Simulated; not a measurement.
# A bilayer of two SnO sheets: slide and spacing of two sheets, part 3 of 3

How does the energy of a bilayer of two SnO sheets (8 atoms in the cell) change over two coordinates at once? A grid of runs gives the map.

DFT PBE+D3(BJ), scalar-relativistic, plane waves, PAW. The steps go on from the part before.

### 9 Energy over the grid

30 points were computed, 18 more follow by symmetry. Energies in mJ/m², from the two layers apart:

```csv
"distance between the facing planes of atoms (Å) ↓, slide of the upper layer along the diagonal of the surface cell, from Sn5 above Sn4 (Å) →",0.00,0.68,1.35,2.03,2.70,3.38,4.05,4.73
5.30,−85,−86,−88,−90,−90,−90,−88,−86
4.70,−111,−116,−127,−135,−138,−135,−127,−116
4.30,−111,−126,−156,−178,−185,−178,−156,−126
4.02,−79,−111,−172,−214,−227,−214,−172,−111
3.77,−3,−64,−176,−250,−272,−250,−176,−64
3.50,176,51,−162,−291,−327,−291,−162,51
```

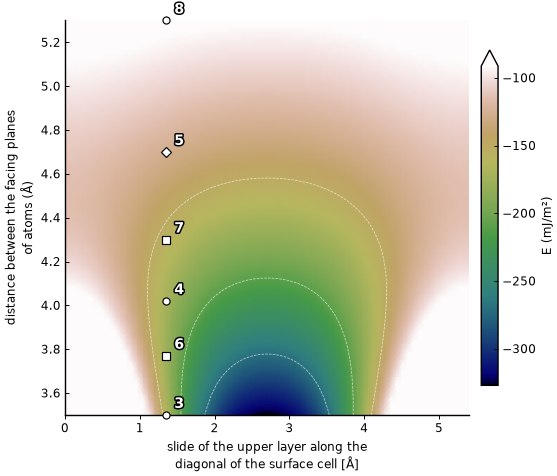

The map; numbers mark the steps of this session that print a point's run. The picture shows a smooth colour map, one colour for all values above the top of the scale.

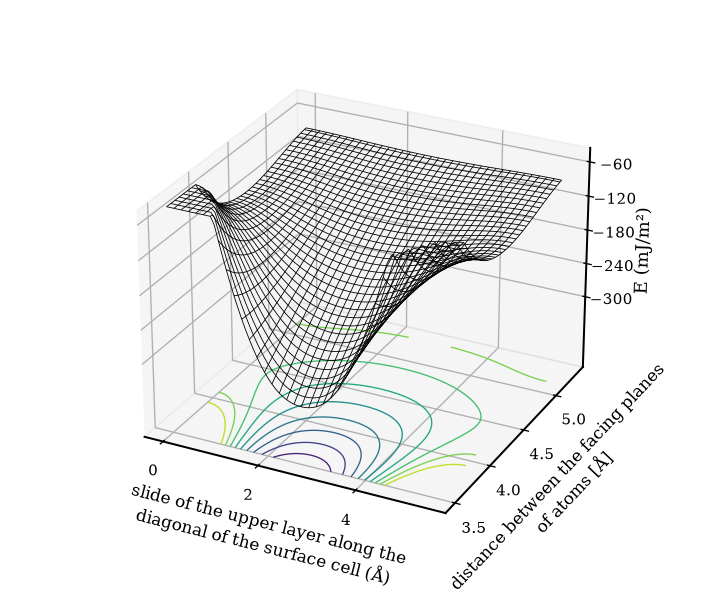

The same map in relief. The picture shows a relief with its contours projected below, the highest walls cut off. Between grid points the surface is interpolated.

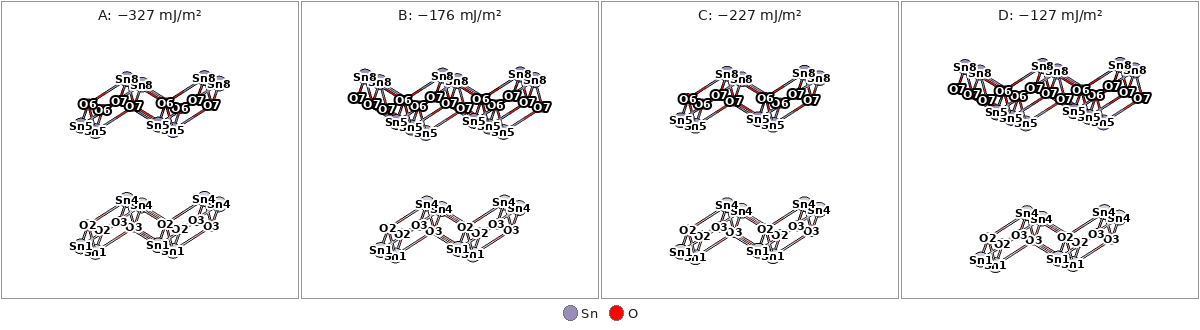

Structures on the grid, at one scale: A at (2.70 Å, 3.50 Å); B at (4.05 Å, 3.77 Å); C at (2.70 Å, 4.02 Å); D at (4.05 Å, 4.70 Å).

Geometry at the lowest point:

```xyz
8
Lattice="3.820 0.000 0.000 0.000 3.820 0.000 0.000 0.000 22.226" Properties=species:S:1:pos:R:3 pbc="T T T"
Sn    2.865    0.955    4.500
O     0.955    0.955    5.681
O     2.865    2.865    5.681
Sn    0.955    2.865    6.863
Sn    2.865    4.775   10.363
O     0.955    4.775   11.545
O     2.865    6.685   11.545
Sn    0.955    6.685   12.726
```

On the same grid, band gap on the k-mesh (eV):

| distance between the facing planes of atoms (Å) ↓, slide of the upper layer along the diagonal of the surface cell, from Sn5 above Sn4 (Å) → | 0.00 | 0.68 | 1.35 | 2.03 | 2.70 | 3.38 | 4.05 | 4.73 |
| --- | --- | --- | --- | --- | --- | --- | --- | --- |
| 5.30 | 2.79 | 2.79 | 2.80 | 2.80 | 2.80 | 2.80 | 2.80 | 2.79 |
| 4.70 | 2.67 | 2.68 | 2.69 | 2.70 | 2.71 | 2.70 | 2.69 | 2.68 |
| 4.30 | 2.49 | 2.54 | 2.61 | 2.63 | 2.64 | 2.63 | 2.61 | 2.54 |
| 4.02 | 2.24 | 2.32 | 2.48 | 2.55 | 2.59 | 2.55 | 2.48 | 2.32 |
| 3.77 | 1.96 | 2.08 | 2.29 | 2.39 | 2.46 | 2.39 | 2.29 | 2.08 |
| 3.50 | 1.58 | 1.78 | 2.03 | 2.17 | 2.28 | 2.17 | 2.03 | 1.78 |

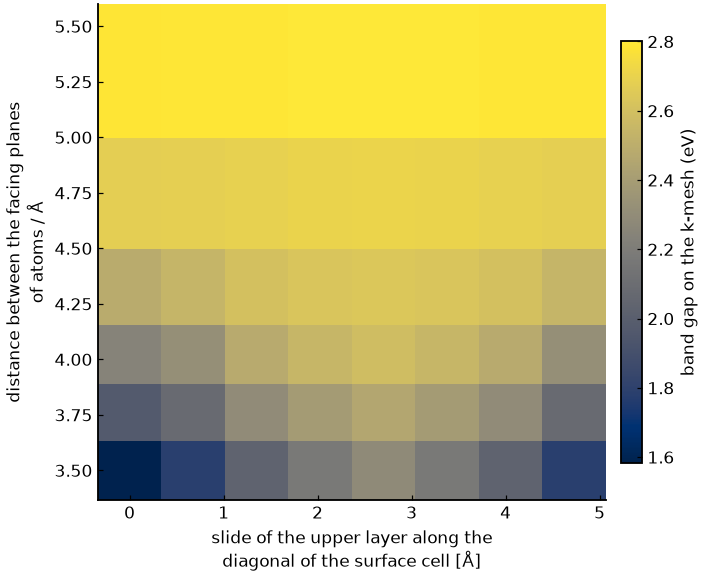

The band gap on the k-mesh over the grid. The picture shows one coloured cell a grid point.

### 10 What came out

The summary covers parts 1 to 3.

```
                   quantity                                                                           value
               lowest point                                                    (2.70 Å, 3.50 Å), −327 mJ/m²
     highest computed point                                    (0.00 Å, 3.50 Å), 503 mJ/m² above the lowest
band gap on the k-mesh (eV)  1.58 at (0.00 Å, 3.50 Å) to 2.80 at (2.70 Å, 5.30 Å); 2.28 at the lowest point
        time for all points                                               3.3 min on 2 threads, shared host
```

What this shows: The lowest computed point is at (2.70 Å, 3.50 Å), −327 mJ/m² from the two layers apart. It lies at the edge of the scanned range, so the true minimum may lie outside. The grid is coarse, so the lowest point of the scanned range may lie between grid points; coordinates that were held can hide deeper minima. The highest computed point, (0.00 Å, 3.50 Å), lies 503 mJ/m² above the lowest.

The gaps are Kohn-Sham values of a semilocal functional, not quasiparticle or optical gaps. Such gaps usually fall short of the measured ones. Spin-orbit coupling is left out, though the cell holds Sn; it can move the gap.

Hardware used for the timed run behind this: 2 threads of Intel Xeon 6975P-C (Granite Rapids). The machine was shared with other jobs. The program was a development build.
